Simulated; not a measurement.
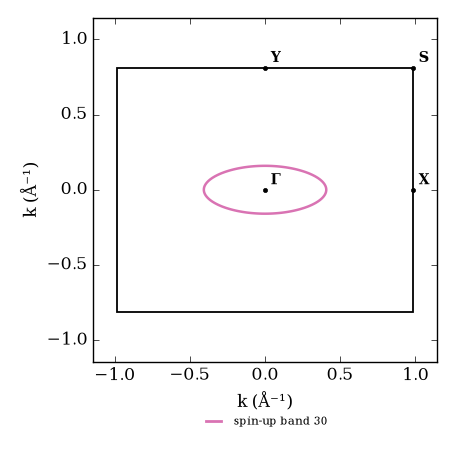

Constant-energy contours of a CrClO monolayer (space group of the slab cell Pmmn), 0.20 eV below the valence-band maximum (one colour a band).

The calculation used DFT PBE, scalar-relativistic, plane waves, PAW; levels and slopes on a dense k mesh at the converged density. Collinear spin polarisation. Mesh 48×40×1, interpolated with the band slopes. The geometry was not relaxed. The cell comes from a database of computed structures, not from a measurement.

Masses come from a second pass at points close to the extrema; at the energies drawn a band may no longer be parabolic.

**Where are the valleys, how many are there, and what are their masses?**

Spin-up band 30 forms the valence edge. Within this energy: one maximum at Γ (spin up), principal masses 0.38 and 3.13 mₑ. Further from the edge, not drawn: four equivalent maxima away from the named points and lines (spin up), 0.35 eV below the edge, principal masses 1.36 and 3.23 mₑ; one maximum at S (spin up), 0.50 eV below the edge, two bands meeting there.

**And the gap?**

The gap is indirect, 0.78 eV at this level of theory, which underestimates gaps and can reorder valleys that lie close.

The run ends with a net moment of 6.0 μB a cell, the order reached from its starting moments, not necessarily the lowest.

Time and hardware: the run behind this (6 atoms in its input) took 2.8 min of wall time on 2 threads of Intel Xeon 6975P-C (Granite Rapids), with a peak memory of 3.1 GiB. Command: `dft run input.yaml --threads 2 --pin off --max-ram 5120MiB --backend cpu --events-out ev --progress --plain --runs-dir out`. The host was shared with other jobs. The program was a development build.
